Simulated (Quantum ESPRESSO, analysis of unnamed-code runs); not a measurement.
# V_N in AlN (P6_3mc): configuration coordinates (+1/0) (Quantum ESPRESSO), part 2 of 2

How strongly does a change of charge (+1/0) at V_N couple to the lattice of AlN (P6_3mc)? Model: a cell of 32 host atoms with 1 N taken out.

Quantum ESPRESSO 7.5; Quantum ESPRESSO plane-wave DFT, PBE, GBRV 1.5 PBE potentials; two charge states of a defect supercell and the line between their minima.

So far: Set-up; Relaxation at charge +1.

### Step 3. Relaxation at charge 0

Level of this step: Quantum ESPRESSO plane-wave DFT, PBE, GBRV 1.5 PBE potentials; relaxation of all atoms of a defect supercell at fixed charge in a uniform background (Quantum ESPRESSO).

The state with one electron more starts from the ideal cell with other random displacements.

The input, pw.in:

```
&CONTROL
  calculation = 'relax'
  prefix = 'pwscf'
  outdir = './tmp'
  pseudo_dir = './pseudo'
  tprnfor = .true.
  disk_io = 'low'
  nstep = 90
  forc_conv_thr = 0.00047
  etot_conv_thr = 0.0001
/
&SYSTEM
  ibrav = 0
  nat = 31
  ntyp = 2
  ecutwfc = 45
  ecutrho = 360
  nbnd = 70
  occupations = 'smearing'
  smearing = 'fd'
  degauss = 0.00073499
  nspin = 2
  starting_magnetization(1) = 0.1667
  starting_magnetization(2) = 0.1
  tot_magnetization = 1
  nosym = .true.
/
&ELECTRONS
  conv_thr = 3d-08
  electron_maxstep = 100
  mixing_beta = 0.3
/
&IONS
  ion_dynamics = 'bfgs'
/
ATOMIC_SPECIES
Al    26.9815 al_pbe_v1.uspp.F.UPF
N     14.0070 n_pbe_v1.2.uspp.F.UPF
CELL_PARAMETERS angstrom
   6.2647226299    0.0000000001    0.0000000000
  -3.1323614149    5.4254089998    0.0000000000
   0.0000000000    0.0000000000   10.0476192050
ATOMIC_POSITIONS crystal
Al     0.3358450398    0.1666517365    0.2505186283
Al     0.1640550472    0.3342918251    0.4971273974
[... 7 atom lines left out ...]
Al     0.1660634685    0.8316992784    0.4994706305
[... 7 atom lines left out ...]
Al     0.6634013135    0.3298007207    0.5015243695
[... 6 atom lines left out ...]
Al     0.8293855681    0.6617978538    0.2507448675
Al     0.6667092919    0.8335308552    0.4985245830
N      0.6670100657    0.8318423027    0.1901389590
[... 3 atom lines left out ...]
N      0.6657345320    0.8329146284    0.6903854723
K_POINTS gamma
```

On the command line:

```bash
$ OMP_NUM_THREADS=1 mpirun -n 4 pw.x -in pw.in > pw.out
```

Output:

```text
[shortened: banners, details of potentials and solvers, and blank lines are left out]
[banner, memory and clock lines left out]
     gamma-point specific algorithms are used
     bravais-lattice index     =            0
     lattice parameter (alat)  =      11.8386  a.u.
     unit-cell volume          =    2304.5923 (a.u.)^3
     number of atoms/cell      =           31
     number of atomic types    =            2
     number of electrons       =       123.00 (up:  62.00, down:  61.00)
     number of Kohn-Sham states=           70
     kinetic-energy cutoff     =      45.0000  Ry
     charge density cutoff     =     360.0000  Ry
     scf convergence threshold =      3.0E-08
     mixing beta               =       0.3000
     number of iterations used =            8  plain     mixing
     energy convergence thresh.=      1.0E-04
     force convergence thresh. =      4.7E-04
     Exchange-correlation= SLA  PW   PBE  PBE
                           (   1   4   3   4   0   0   0)
     nstep                     =           90
     crystal axes: (cart. coord. in units of alat)
               a(1) = (   1.000000   0.000000   0.000000 )
               a(2) = (  -0.500000   0.866025   0.000000 )
               a(3) = (   0.000000   0.000000   1.603841 )
     PseudoPot. # 1 for Al read from file:
     al_pbe_v1.uspp.F.UPF
     Pseudo is Ultrasoft + core correction, Zval =  3.0
[...]
PseudoPot. # 2 for N  read from file:
     n_pbe_v1.2.uspp.F.UPF
     Pseudo is Ultrasoft + core correction, Zval =  5.0
     atomic species   valence    mass     pseudopotential
     Al                3.00    26.98150     Al( 1.00)
[...]
number of scf cycles    =  14
     number of bfgs steps    =  13
     energy             old  =    -411.7070754736 Ry
     energy             new  =    -411.7070804082 Ry
     CASE: energy            _new < energy            _old
     new trust radius        =       0.0021701649 bohr
[...]
ATOMIC_POSITIONS (crystal)
Al               0.3325344229        0.1652875128        0.2462381188
[...]
Self-consistent Calculation
     iteration #  1     ecut=    45.00 Ry     beta= 0.30
     total energy              =    -411.70708328 Ry
     estimated scf accuracy    <       0.00000198 Ry
     total magnetization       =     1.00 Bohr mag/cell
[...]
iteration #  6     ecut=    45.00 Ry     beta= 0.30
[...]
k = 0.0000 0.0000 0.0000 (  5877 PWs)   bands (ev):
    -8.2202  -7.4016  -7.3248  -6.3970  -6.3965  -6.2389  -6.0508  -6.0506
[...]
k = 0.0000 0.0000 0.0000 (  5877 PWs)   bands (ev):
    -8.1963  -7.3702  -7.3162  -6.3851  -6.3846  -6.2134  -6.0432  -6.0399
[...]
the spin up/dw Fermi energies are    10.5612    7.3058 ev
!    total energy              =    -411.70708328 Ry
     estimated scf accuracy    <          1.7E-10 Ry
[...]
total magnetization       =     1.00 Bohr mag/cell
     absolute magnetization    =     1.12 Bohr mag/cell
     convergence has been achieved in   6 iterations
     Forces acting on atoms (cartesian axes, Ry/au):
     atom    1 type  1   force =    -0.00005990   -0.00001785    0.00009934
[...]
Total force =     0.000989     Total SCF correction =     0.000021
[...]
bfgs converged in  15 scf cycles and  14 bfgs steps
[...]
End of BFGS Geometry Optimization
     Final energy             =    -411.7070832847 Ry
[...]
ATOMIC_POSITIONS (crystal)
Al               0.3325344229        0.1652875128        0.2462381188
```

Relaxation path:

```csv
step,energy less that of the first step (eV)
0,0.0000
1,-0.3074
2,-0.4118
3,-0.4339
4,-0.4526
5,-0.4695
6,-0.4742
7,-0.4766
8,-0.4779
9,-0.4784
10,-0.4788
11,-0.4790
12,-0.4791
13,-0.4792
14,-0.4792
```

The atoms that moved most (Å):

```csv
atom,dx,dy,dz,length
Al25,0.004,0.022,-0.144,0.145
Al28,0.012,0.012,-0.072,0.074
Al22,0.016,-0.003,-0.065,0.067
N24,-0.025,-0.009,0.060,0.066
Al26,0.009,-0.014,0.062,0.064
Al14,0.002,0.022,-0.059,0.063
N4,-0.008,-0.038,0.048,0.062
N31,-0.020,0.008,0.055,0.059
```

Final coordinates:

```xyz
31
Lattice="6.2647 0.0000 0.0000 -3.1324 5.4254 0.0000 0.0000 0.0000 10.0476" Properties=species:S:1:pos:R:3 pbc="T T T"
Al    1.5655    0.8968    2.4741
Al   -0.0054    1.8033    5.0194
N     1.5529    0.9032    4.4373
N    -0.0055    1.8038    1.9478
Al    1.5627    0.8974    7.5517
Al   -0.0047    1.8029   10.0464
N     1.5477    0.9064    9.4708
N    -0.0044    1.8025    6.9449
Al   -0.0058    3.6178    2.4738
Al   -1.5850    4.5078    5.0725
N    -0.0053    3.6028    4.4365
N    -1.5569    4.5251    1.8871
Al   -0.0041    3.6123    7.5509
Al   -1.5623    4.5203   10.0039
N    -0.0042    3.5955    9.4703
N    -1.5503    4.5268    6.9926
Al    4.6881    0.8969    2.4742
Al    3.1270    1.8182    5.0733
N     4.7007    0.9037    4.4368
N     3.1268    1.7867    1.8874
Al    4.6933    0.8971    7.5512
Al    3.1276    1.7932   10.0039
N     4.7077    0.9065    9.4704
N     3.1280    1.7781    6.9935
Al    3.1264    3.6126    2.3758
Al    1.5744    4.5080    5.0712
N     1.5452    4.5254    1.8869
Al    3.1280    3.6104    7.4801
Al    1.5532    4.5206   10.0041
N     3.1278    3.6114    9.4514
N     1.5419    4.5266    6.9913
```

Levels next to the filling edge at the end (bands from 1, the run's own zero):

```csv
spin,band,energy (eV),filled by count
up,58,6.302,yes
up,59,6.609,yes
up,60,6.609,yes
up,61,6.692,yes
up,62,9.955,yes
up,63,11.118,no
up,64,11.279,no
up,65,11.280,no
up,66,11.946,no
up,67,11.947,no
down,57,6.321,yes
down,58,6.321,yes
down,59,6.620,yes
down,60,6.621,yes
down,61,6.745,yes
down,62,10.719,no
down,63,11.144,no
down,64,11.439,no
down,65,11.440,no
down,66,12.052,no
```

From the first step to the last the energy fell by 0.479 eV, and the largest move was 0.15 Å (Al25).

### Step 4. Single points along the line

The straight line between the two minima reduces the change of structure to one coordinate; points past both ends test how harmonic the wells are.

R(λ) = R₀ + λ (R₁ − R₀), centre of mass held: λ = 0 is the minimum of charge 0, λ = 1 that of charge +1. One of the runs, charge +1 at λ = 0:

The input, pw.in:

```
&CONTROL
  calculation = 'scf'
  prefix = 'pwscf'
  outdir = './tmp'
  pseudo_dir = './pseudo'
  tprnfor = .true.
  disk_io = 'low'
/
&SYSTEM
  ibrav = 0
  nat = 31
  ntyp = 2
  ecutwfc = 45
  ecutrho = 360
  nbnd = 69
  occupations = 'smearing'
  smearing = 'fd'
  degauss = 0.00073499
  tot_charge = 1
  nosym = .true.
/
&ELECTRONS
  conv_thr = 3d-08
  electron_maxstep = 100
  mixing_beta = 0.5
  startingpot = 'file'
  startingwfc = 'file'
/
ATOMIC_SPECIES
Al    26.9815 al_pbe_v1.uspp.F.UPF
N     14.0070 n_pbe_v1.2.uspp.F.UPF
CELL_PARAMETERS angstrom
   6.2647226299    0.0000000001    0.0000000000
  -3.1323614149    5.4254089998    0.0000000000
   0.0000000000    0.0000000000   10.0476192050
ATOMIC_POSITIONS crystal
Al     0.3325344229    0.1652875128    0.2462381188
Al     0.1653319173    0.3323748440    0.4995634448
[... 7 atom lines left out ...]
Al     0.1624345637    0.8308614486    0.5048503864
[... 1 atom line left out ...]
N      0.1685129006    0.8340625537    0.1878126786
[... 5 atom lines left out ...]
Al     0.6666962123    0.3351176472    0.5049228821
[... 6 atom lines left out ...]
Al     0.8319774826    0.6658626467    0.2364504204
Al     0.6667666592    0.8309000860    0.5047121820
[... 1 atom line left out ...]
Al     0.8320328554    0.6654551190    0.7444650391
[... 2 atom lines left out ...]
N      0.6632807364    0.8343259351    0.6958185933
K_POINTS gamma
```

Output:

```text
[shortened: banners, details of potentials and solvers, and blank lines are left out]
[banner, memory and clock lines left out]
     gamma-point specific algorithms are used
     bravais-lattice index     =            0
     lattice parameter (alat)  =      11.8386  a.u.
     unit-cell volume          =    2304.5923 (a.u.)^3
     number of atoms/cell      =           31
     number of atomic types    =            2
     number of electrons       =       122.00
     number of Kohn-Sham states=           69
     kinetic-energy cutoff     =      45.0000  Ry
     charge density cutoff     =     360.0000  Ry
     scf convergence threshold =      3.0E-08
     mixing beta               =       0.5000
     number of iterations used =            8  plain     mixing
     Exchange-correlation= SLA  PW   PBE  PBE
                           (   1   4   3   4   0   0   0)
     crystal axes: (cart. coord. in units of alat)
               a(1) = (   1.000000   0.000000   0.000000 )
[...]
The initial density is read from file :
     ./tmp/pwscf.save/charge-density
     Self-consistent Calculation
     iteration #  1     ecut=    45.00 Ry     beta= 0.50
     total energy              =    -412.17774814 Ry
     estimated scf accuracy    <       0.97409662 Ry
     iteration #  2     ecut=    45.00 Ry     beta= 0.50
[...]
total energy              =    -412.43655543 Ry
     estimated scf accuracy    <       0.00000009 Ry
     iteration # 10     ecut=    45.00 Ry     beta= 0.50
[...]
k = 0.0000 0.0000 0.0000 (  5877 PWs)   bands (ev):
    -8.1398  -7.3822  -7.1956  -6.3712  -6.3703  -6.1957  -6.0214  -6.0210
[...]
the Fermi energy is     7.3047 ev
!    total energy              =    -412.43655542 Ry
     estimated scf accuracy    <       0.00000002 Ry
[...]
convergence has been achieved in  10 iterations
     Forces acting on atoms (cartesian axes, Ry/au):
     atom    1 type  1   force =    -0.00798718    0.00458150    0.00068952
[...]
Total force =     0.156663     Total SCF correction =     0.000235
```

Energies over each state's relaxed minimum (eV):

```csv
λ,Q (amu½ Å),charge +1,charge 0
-0.4,-0.403,0.6827,0.0540
0,0.000,0.3465,0.0000
0.5,0.504,0.0860,0.0795
1,1.009,0.0000,0.3025
1.4,1.412,0.0535,0.5224
```

### Step 5. Configuration-coordinate diagram

Each curve is fitted by a parabola E = ½ Ω² Q² through its minimum; S = relaxation energy / ħΩ.

ΔQ = 1.009 amu½ Å, ΔR = 0.210 Å, modal mass 23.1 amu.

```csv
state,ħΩ (meV),relaxation energy (eV),S,largest miss (meV)
charge +1,53.5,0.347,6.48,2.1
charge 0,47.5,0.303,6.37,27.7
```

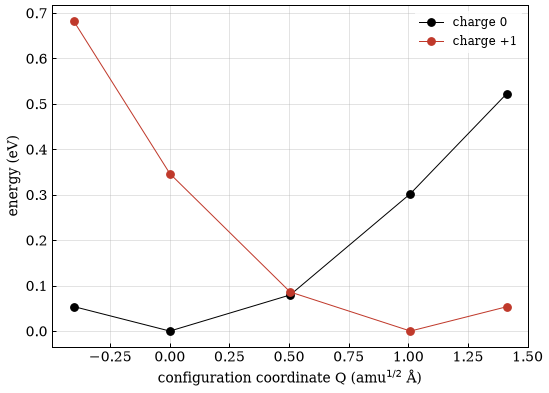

The computed points of both states, each from its own minimum.

### Step 6. Outcome

```yaml
delta_q: 1.01 amu½ Å
relaxation_energy_of_charge_plus_1: 0.35 eV
relaxation_energy_of_charge_0: 0.30 eV
huang_rhys_factor_of_charge_0: 6.4
```

In words: The change of charge moves the atoms by ΔQ = 1.01 amu½ Å, and the cell's lattice takes up 0.35 eV (charge +1) and 0.30 eV (charge 0). From the minimum of charge 0 to that of charge +1 the largest moves are about 0.12 Å, by Al25, 2.0 Å from the defect's centre. These are differences at fixed charge from uncorrected cell energies; ions beyond the cell can't answer, so in an ionic host they are too small. No level is placed here, since that needs the host's edges and a correction. Limits: one start from small random displacements, which can miss a deeper distorted minimum; one cell of 31 atoms at the zone centre, images 6.3 Å apart; that one point can miss the host's band edges, so a level near an edge may be bound by the sampling alone; PBE makes the gap too small and tends to spread out bound carriers.

[Logs are printed without paths, hosts, clocks, repeated set-up lines and the standing remarks that a program may print on its own settings, such as how far it seeks lower states.]

[Hosts, paths, dates, database ids (printed as entryN), source tags and the programs' standing remarks are cut or masked in the printed files.]
